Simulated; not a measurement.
# Thermal expansion of InPd

InPd, cubic, space group Pm3̄m (No. 221), with a = 3.305 Å. Computed with PBE phonons in the quasi-harmonic approximation.

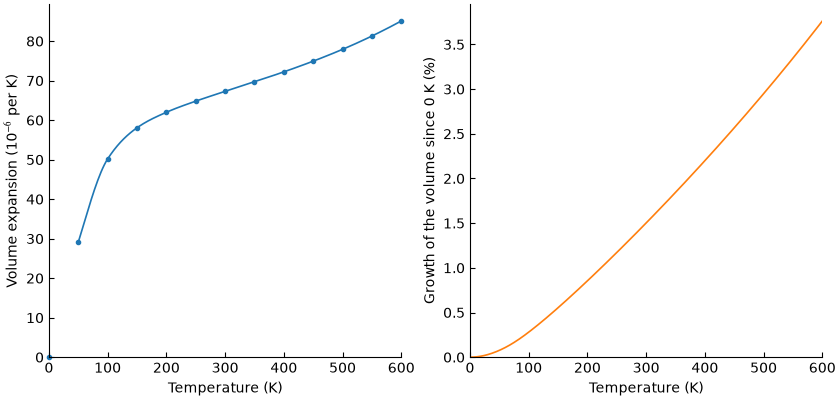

At 300 K the volume grows by 67.3 × 10⁻⁶ per kelvin, which is 22.4 × 10⁻⁶ for a length. From 0 to 600 K the volume grows by 3.76 % in all. The quasi-harmonic approximation behind this lets the phonons depend on the volume and on nothing else, which fails near melting.

Wall times in the study that this comes from, which may hold more runs than are used here (unnamed code, PBE, InPd, 2 atoms), all on 4 threads of Arm Neoverse V1, shared host:

| run | k-mesh | cutoff | q-mesh | wall time |
| --- | --- | --- | --- | --- |
| SCF | 6×6×6 | 420 eV | – | 0.93 s |
| cell relaxation | 14×14×14 | 420 eV | – | 6.7 s |
| cell relaxation | 16×16×16 | 420 eV | – | 6.4 s |
| DFPT phonons and thermal expansion | 16×16×16 | 487.2 eV | 2×2×2 | 16 min |
